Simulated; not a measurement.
Run report: YH$_{3}$O$_{3}$, field-gradient calculation

- system: YH$_{3}$O$_{3}$ (14 atoms in the cell)
- method: DFT, PBE, plane waves, PAW, no spin polarisation

The structure derives from a Materials Project entry. Figures and captions count atoms from 1; the log counts them from 0 in places.

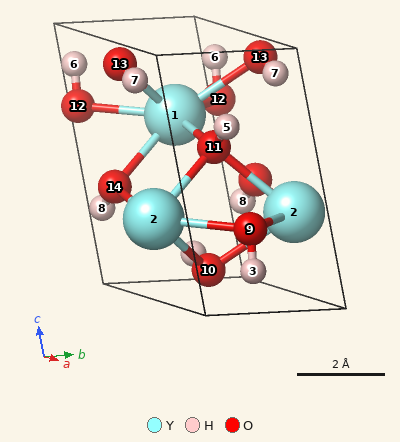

*The structure as given in the input (ball-and-stick view of the cell of the calculation, seen slightly off an axis; atoms are numbered from 1 in the order of the input).*

The input
```yaml
crystal:
  lattice:
    - [6.366912, 0.0, 0.0]
    - [0.0, 3.484431, 0.0]
    - [-3.065955, 0.0, 5.689206]
  atoms:
    - { symbol: "Y", position: [0.340653, 0.5, 0.677486] }
    - { symbol: "Y", position: [0.651569, 0.0, 0.328413] }
    - { symbol: H, position: [0.846603, 0.5, 0.138716] }
    - { symbol: H, position: [0.261562, 0.5, 0.134494] }
    - { symbol: H, position: [0.854195, 0.5, 0.694357] }
    - { symbol: H, position: [0.131179, 0.0, 0.859672] }
    - { symbol: H, position: [0.729699, 0.0, 0.870741] }
    - { symbol: H, position: [0.139152, 0.0, 0.308441] }
    - { symbol: O, position: [0.899656, 0.5, 0.306947] }
    - { symbol: O, position: [0.385334, 0.5, 0.086897] }
    - { symbol: O, position: [0.681856, 0.5, 0.594921] }
    - { symbol: O, position: [0.088539, 0.0, 0.693881] }
    - { symbol: O, position: [0.605419, 0.0, 0.917671] }
    - { symbol: O, position: [0.310928, 0.0, 0.411018] }
kpoints:
  mp_grid: { grid: [4, 7, 4], shift: [0.5, 0.5, 0.5] }
scf:
  occupations: { method: fermi_dirac, width: 0.02 }
hamiltonian:
  xc: pbe
  pseudopotentials: { kind: paw }
output:
  forces: true
  stress: true
  populations: true
  efg:
    quadrupole_moments_barn: { H: 0.00285783, O: -0.02558 }
    contact_densities: true
```

Hardware: 1 thread of Arm Neoverse V2, 24 GiB of memory available, shared host.

Launched with:
```bash
dft run input.yaml --threads 1 --pin off --max-ram 2560MiB --backend cpu --events-out ev --progress --plain --runs-dir out
```

The program's output
```
Y: output.efg is read without spin–orbit coupling, which moves field gradients at and beside such atoms by some per cent and up to a factor of two; PAW files take it under magnetization.noncollinear and magnetization.spin_orbit
Engine: dft, aarch64-unknown-linux-gnu
Pseudopotentials: kind: paw
Pseudopotential: Y, paw, valence charge 11, recommended cutoff 420 eV (normal), Y.paw
Pseudopotential: H, paw, valence charge 1, recommended cutoff 420 eV (normal), H.paw
Pseudopotential: O, paw, valence charge 6, recommended cutoff 420 eV (normal), O.paw
Functional definition: PBE
  parameter kappa = 0.804
  parameter beta = 0.06672455060314922
  exchange = pbe_x(kappa = kappa, mu = beta*pi^2/3)
  correlation = pbe_c(beta = beta)
Crystal: 14 atoms, lattice volume = 126.215 Å³
Basis set: ecut = 420 eV, 2455 PW (Γ), exchange–correlation on 90×48×90 points (8 copies of the dense FFT grid, shifted against one another)
Bands: 46, of which v1, the nominal top of the filled ones, is band 32 counted from 1 (31 counted from 0)
Symmetry: 2 space group operations
Space group: Pm (ITA 6), of the structure as read, at distance tolerance 5.0e-5 Å
k-points: 32 of 112 (time reversal used)
Non-local potential: Y, projectors of the file, l = 0: 3, l = 1: 2, l = 2: 2, l = 3: 1
Non-local potential: H, projectors of the file, l = 0: 2, l = 1: 1
Non-local potential: O, projectors of the file, l = 0: 2, l = 1: 2, l = 2: 1
PAW form: soft (Blöchl's): semilocal exchange-correlation on the pseudo side does not see the compensation charge
PAW one-centre angular grid: Y, 590 points (default); XC on 64 Gauss nodes
PAW one-centre angular grid: H, 110 points (default); XC on 64 Gauss nodes
PAW one-centre angular grid: O, 110 points (default); XC on 64 Gauss nodes
Initial density: superposition of atomic densities (neutral atoms: chi_scale 0, normalization atom), corrected by the library's trained network
Initial wavefunctions: pseudopotential atomic-orbital guess
Functional: x = pbe(κ = 0.804, μ = 0.2195149727645171), c = pbe(β = 0.06672455060314922)
SCF iter   1: F=—  HF=-11209.470583 eV  |F-HF|=—  |Δ(HF+E_count)|=         —  Δρ=1.83e-3  dr2=2.03e-3  ethr=1.77e-3  ⟨swp⟩=6.0  Hψ=6174  notcnv=0  defer=61
preconditioner: auto → Resta (q_TF=auto, 2.436 Å⁻¹)  ε∞=3.3  [insulator: Δε(μ)=4.245 eV  Ē_g=16.807 eV  σ=0.020 eV  W_gap=1.00  n_scr=32 (ndim 8)  ℏωp=25.6 eV  f_vac=0.053  D(μ)=0.00/eV (n_scr^D=0)  ε∞_Penn≈3.3]
SCF iter   2: F=—  HF=-11209.468156 eV  |F-HF|=—  |Δ(HF+E_count)|=   2.43e-3  Δρ=1.02e-3  dr2=5.37e-4  ethr=3.17e-6  ⟨swp⟩=3.0  Hψ=3255  notcnv=0  defer=237
SCF iter   3: F=—  HF=-11209.467916 eV  |F-HF|=—  |Δ(HF+E_count)|=   2.40e-4  Δρ=4.33e-4  dr2=1.65e-4  ethr=8.39e-7  ⟨swp⟩=2.0  Hψ=2025  notcnv=0  defer=237
SCF iter   4: F=—  HF=-11209.467934 eV  |F-HF|=—  |Δ(HF+E_count)|=   1.80e-5  Δρ=7.64e-5  dr2=5.94e-6  ethr=2.58e-7  ⟨swp⟩=2.9  Hψ=2425  notcnv=0  defer=237
SCF iter   5: F=—  HF=-11209.467796 eV  |F-HF|=—  |Δ(HF+E_count)|=   1.38e-4  Δρ=2.93e-5  dr2=8.97e-7  ethr=9.28e-9  ⟨swp⟩=2.0  Hψ=1847  notcnv=0  defer=237
SCF iter   6: F=—  HF=-11209.467797 eV  |F-HF|=—  |Δ(HF+E_count)|=   6.79e-7  Δρ=1.33e-5  dr2=1.75e-7  ethr=1.40e-9  ⟨swp⟩=2.1  Hψ=2137  notcnv=0  defer=237
SCF iter   7: F=-11209.467797 eV  HF=-11209.467797 eV  |F-HF|=1.07e-9  |Δ(HF+E_count)|=   1.36e-8  Δρ=5.01e-6  dr2=2.73e-8  ethr=1.56e-10  ⟨swp⟩=11.1  Hψ=6893  notcnv=0
SCF 1 converged in 7 iterations: F = -11209.467797 eV  dr2 = 2.73e-8
  greatest PAW one-centre occupation: 0.993 electrons in one spin orbital (limit 2), on the Y atom at site 1 (counted from 0), in its partial waves of l = 0
```

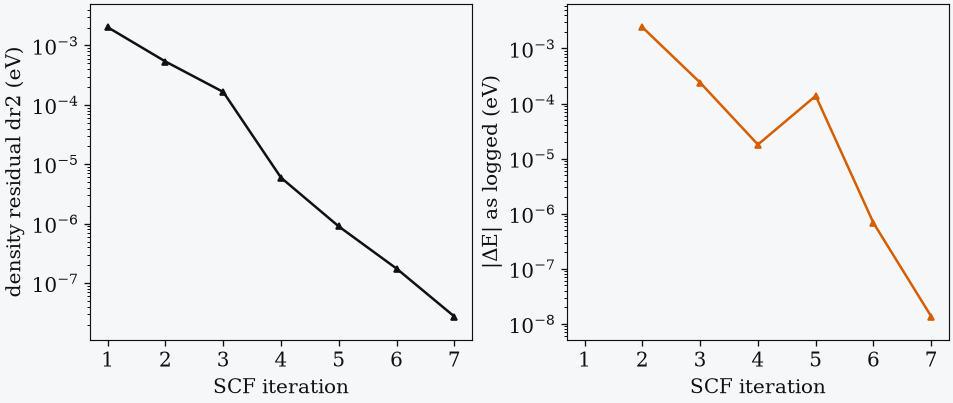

*Convergence of the self-consistent field: density residual dr2 and size of the energy change against the SCF iteration.*

The residual falls at every step.

```
SCF converged after 7 iterations
Free energy (F): -11209.467797 eV
Harris-Foulkes:  -11209.467797 eV  (|F-HF|=1.07e-9)
Internal energy: -11209.467797 eV  (E = F + TS)
E sigma→0 (E₀):  -11209.467797 eV
Fermi energy:    7.432238 eV
--- Per-component energies (eV) ---
  E_band       = -360.846696
  E_kinetic    = 1748.959199
  E_local      = -3810.467152  (includes V_loc(G=0)·N_el)
  E_nonlocal   = 396.933400
  E_hartree    = 1333.437647
  E_xc         = -846.531168
  E_vxc        = -1036.767891  (∫ρ·V_xc dr)
  E_paw        = -6603.827734  (= ΣΔE_a)
  E_vpaw       = -326.383978  (= ΣTr[D̂ρ^β])
  E_aug_tail   = 0.007389  (compensation charges beyond the density's cutoff)
  E_ewald      = -3427.979377
  E_smearing   = -0.000000  (= −TS)
  E_closure    = 0.000000  (closes the sum)
  Σ components = -11209.467797   (vs F -11209.467797, Δ=0.00e0)
--- Forces (eV/Å), atoms counted from 1 ---
  atom   1  Y     -0.12018217     0.00000000    -0.04740895
  atom   2  Y      0.09241237     0.00000000    -0.00356780
  atom   3  H      0.03388218     0.00000000     0.08635518
  atom   4  H      0.08473211     0.00000000     0.00719759
  atom   5  H     -0.06625244     0.00000000     0.05647932
  atom   6  H      0.04290517     0.00000000    -0.04045819
  atom   7  H     -0.09150299     0.00000000    -0.01460295
  atom   8  H      0.03806856     0.00000000    -0.03826971
  atom   9  O      0.00730770     0.00000000     0.03429487
  atom  10  O      0.07148914     0.00000000     0.04464595
  atom  11  O      0.05640543     0.00000000    -0.00988494
  atom  12  O     -0.01116936     0.00000000    -0.04524310
  atom  13  O     -0.06750004     0.00000000    -0.06327751
  atom  14  O     -0.07059215     0.00000000     0.03373903
  max |Σ_I F_I| component: 3.52e-6 eV/Å
--- Stress (GPa, compression-positive) ---
       -1.401072       0.000000      -0.136019
        0.000000       0.508871       0.000000
       -0.136019       0.000000      -0.905148
  P = ⅓ Tr σ = -0.5991 GPa (-5.991 kbar)
--- PAW observables at the nuclei: V_zz in 10²¹ V/m², potentials from the cell's mean, atoms counted from 1 ---
  atom   1  Y  V_zz =    -6.451085   η = 0.6263   by run symmetry: allowed
            electrostatic potential = -5712.377173 V   contact ρ = 443889.121107 e/Å³
  atom   2  Y  V_zz =    -6.320212   η = 0.6269   by run symmetry: allowed
            electrostatic potential = -5712.428336 V   contact ρ = 443889.137274 e/Å³
  atom   3  H  V_zz =    +4.237441   η = 0.0135   by run symmetry: allowed   C_q = +0.2928 MHz
            electrostatic potential = -39.865421 V   contact ρ = 3.081764 e/Å³
  atom   4  H  V_zz =    +4.283760   η = 0.0099   by run symmetry: allowed   C_q = +0.2960 MHz
            electrostatic potential = -39.717189 V   contact ρ = 3.082730 e/Å³
  atom   5  H  V_zz =    +4.175826   η = 0.0256   by run symmetry: allowed   C_q = +0.2886 MHz
            electrostatic potential = -39.729442 V   contact ρ = 3.055735 e/Å³
  atom   6  H  V_zz =    +4.286205   η = 0.0098   by run symmetry: allowed   C_q = +0.2962 MHz
            electrostatic potential = -39.825193 V   contact ρ = 3.091798 e/Å³
  atom   7  H  V_zz =    +4.282560   η = 0.0086   by run symmetry: allowed   C_q = +0.2959 MHz
            electrostatic potential = -39.682988 V   contact ρ = 3.082575 e/Å³
  atom   8  H  V_zz =    +4.180937   η = 0.0267   by run symmetry: allowed   C_q = +0.2889 MHz
            electrostatic potential = -39.745912 V   contact ρ = 3.054750 e/Å³
  atom   9  O  V_zz =   +11.868939   η = 0.0509   by run symmetry: allowed   C_q = -7.3412 MHz
            electrostatic potential = -622.036226 V   contact ρ = 2156.083174 e/Å³
  atom  10  O  V_zz =   +12.285629   η = 0.0493   by run symmetry: allowed   C_q = -7.5989 MHz
            electrostatic potential = -621.889024 V   contact ρ = 2155.832240 e/Å³
  atom  11  O  V_zz =   +11.760466   η = 0.0867   by run symmetry: allowed   C_q = -7.2741 MHz
            electrostatic potential = -621.952471 V   contact ρ = 2155.725279 e/Å³
  atom  12  O  V_zz =   +11.995038   η = 0.0402   by run symmetry: allowed   C_q = -7.4192 MHz
            electrostatic potential = -621.977263 V   contact ρ = 2156.081995 e/Å³
  atom  13  O  V_zz =   +12.255840   η = 0.0280   by run symmetry: allowed   C_q = -7.5805 MHz
            electrostatic potential = -621.857749 V   contact ρ = 2155.854246 e/Å³
  atom  14  O  V_zz =   +11.750395   η = 0.0842   by run symmetry: allowed   C_q = -7.2679 MHz
            electrostatic potential = -621.953483 V   contact ρ = 2155.709708 e/Å³
--- Band table (eV; the first three rows and the last of 32) ---
  k-point 0: bands = ["-34.5745", "-34.5273", "-15.1157", "-14.9927", "-14.8186", "-14.6812", "-14.4265", "-14.3817", "-12.7620", "-11.9841", "-11.9382", "-11.8469", "-11.5461", "-11.4467", "-0.4373", "-0.2810", "0.0064", "0.8391", "0.8531", "1.1322", "2.4475", "3.3500", "3.4742", "3.5454", "3.6499", "3.9909", "4.1496", "4.2362", "4.3953", "4.5371", "4.7506", "5.2724", "9.7304", "11.0990", "11.4916", "11.6820", "12.0424", "12.1886", "12.4057", "13.4104", "13.6013", "13.8188", "13.9230", "14.3219", "14.7684", "15.3998"]
  k-point 1: bands = ["-34.5736", "-34.5281", "-15.1478", "-15.0206", "-14.8441", "-14.6424", "-14.4173", "-14.3756", "-12.4543", "-12.1449", "-11.9952", "-11.8848", "-11.5784", "-11.4438", "-0.4004", "-0.3125", "0.0867", "0.7699", "0.8035", "1.0442", "2.8053", "3.2346", "3.3142", "3.5164", "3.5798", "4.0058", "4.1161", "4.2276", "4.4010", "4.7310", "4.8052", "5.0511", "10.1724", "11.4358", "11.5242", "11.8742", "12.0788", "12.3076", "12.6604", "13.1977", "13.2434", "13.4817", "13.8768", "14.2002", "14.3852", "15.6644"]
  k-point 2: bands = ["-34.5738", "-34.5279", "-15.1000", "-15.0724", "-14.7819", "-14.6875", "-14.4195", "-14.3767", "-12.5998", "-12.0121", "-11.9839", "-11.8890", "-11.5794", "-11.4441", "-0.4373", "-0.2373", "-0.0016", "0.7641", "0.8586", "1.0882", "2.6496", "3.3047", "3.3641", "3.4951", "3.6479", "4.0332", "4.1471", "4.2324", "4.4021", "4.5531", "4.7746", "5.1959", "9.9986", "11.2449", "11.5803", "11.7678", "12.0154", "12.1766", "12.6286", "13.3095", "13.4316", "13.6420", "13.9483", "14.2054", "14.4858", "15.4686"]
  k-point 31: bands = ["-34.5371", "-34.4919", "-15.3510", "-15.3197", "-14.6270", "-14.5912", "-14.5764", "-14.5356", "-12.1539", "-12.1140", "-12.0635", "-12.0471", "-11.5311", "-11.4924", "-0.0545", "-0.0401", "0.0636", "0.0793", "0.8349", "0.8745", "2.9486", "2.9911", "3.1649", "3.1757", "3.6653", "3.6681", "4.0731", "4.0776", "4.4006", "4.4036", "4.6677", "4.6914", "11.6007", "11.6607", "12.4469", "12.5005", "12.8671", "12.8710", "13.4477", "13.4569", "13.7184", "13.7204", "14.1065", "14.1068", "15.4830", "15.4867"]
--- Löwdin populations: 14 sites ---
  site symbol       q [e]
     0      Y      9.7542
     1      Y      9.7573
     2      H      0.6486
     3      H      0.6440
     4      H      0.6448
     5      H      0.6483
     6      H      0.6440
     7      H      0.6437
     8      O      6.7162
     9      O      6.7045
    10      O      6.6971
    11      O      6.7130
    12      O      6.7018
    13      O      6.6967
  spilling = 0.006028 (of n_electrons = 64.000000)
```

File populations.tsv
```
# site	symbol	l	j	q
# orbitals = lowdin
# n_electrons = 64.000000
# spilling = 0.006028
0	Y	0_4S	-	1.971307
0	Y	0_5S	-	0.352183
0	Y	1_4P	-	5.983299
0	Y	2_4D	-	1.447434
1	Y	0_4S	-	1.971259
1	Y	0_5S	-	0.351703
1	Y	1_4P	-	5.983361
1	Y	2_4D	-	1.450949
2	H	0_1S	-	0.648593
3	H	0_1S	-	0.644037
4	H	0_1S	-	0.644782
5	H	0_1S	-	0.648275
6	H	0_1S	-	0.643973
7	H	0_1S	-	0.643683
8	O	0_2S	-	1.676984
8	O	1_2P	-	5.039264
9	O	0_2S	-	1.666917
9	O	1_2P	-	5.037551
10	O	0_2S	-	1.660790
10	O	1_2P	-	5.036330
11	O	0_2S	-	1.676176
11	O	1_2P	-	5.036860
12	O	0_2S	-	1.666934
12	O	1_2P	-	5.034831
13	O	0_2S	-	1.660608
13	O	1_2P	-	5.036121
```

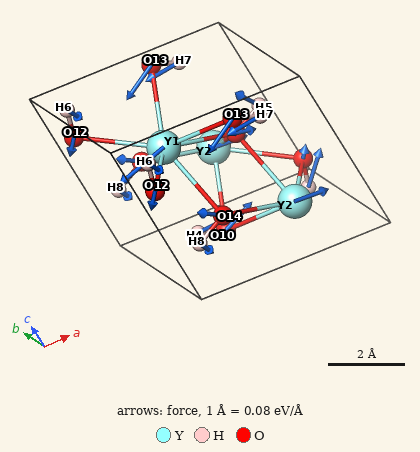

*Forces on the atoms as blue arrows (ball-and-stick view of the cell of the calculation, seen at an oblique angle; atoms are numbered from 1 in the order of the input).*

The largest act on Y1 (0.13 eV/Å); H3, H7 (0.09 eV/Å); O13 (0.09 eV/Å); Y2 (0.09 eV/Å), among others. The geometry is not a stationary point of this energy.

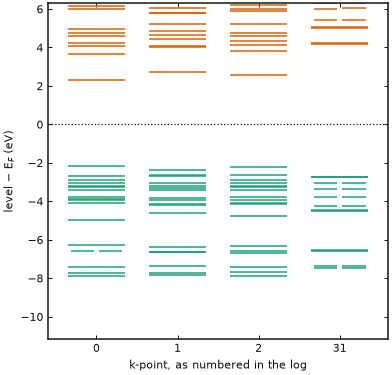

*Kohn–Sham levels near the Fermi level (dotted) at the few k-points that the log prints; levels within 0.02 eV of each other stand side by side.*

Among these points the highest filled and lowest empty levels are 4.46 eV apart; the gap on the full mesh, 4.26 eV, has an edge at a point that isn't printed.

Results in brief

- outcome: converged
- space group (tolerance 0.01 Å): Pm (6)
- electrons treated: 64
- free energy: −11209.4678 eV
- Fermi energy: 7.432 eV
- gap on the k-point mesh: 4.26 eV
- pressure: −0.60 GPa
- field gradient V_zz (10²¹ V/m²): Y −6.45, Y −6.32, H 4.24, H 4.28, H 4.18, H 4.29, H 4.28, H 4.18 (the first 8 of 14 sites)
- largest force (length of the vector): 0.129 eV/Å
- wall time: 27 s
- peak memory: 0.45 GiB

Settings chosen away from the usual ones: kpoints.mp_grid.shift = [0.5, 0.5, 0.5]. The program warns: the field gradients leave out spin–orbit coupling.
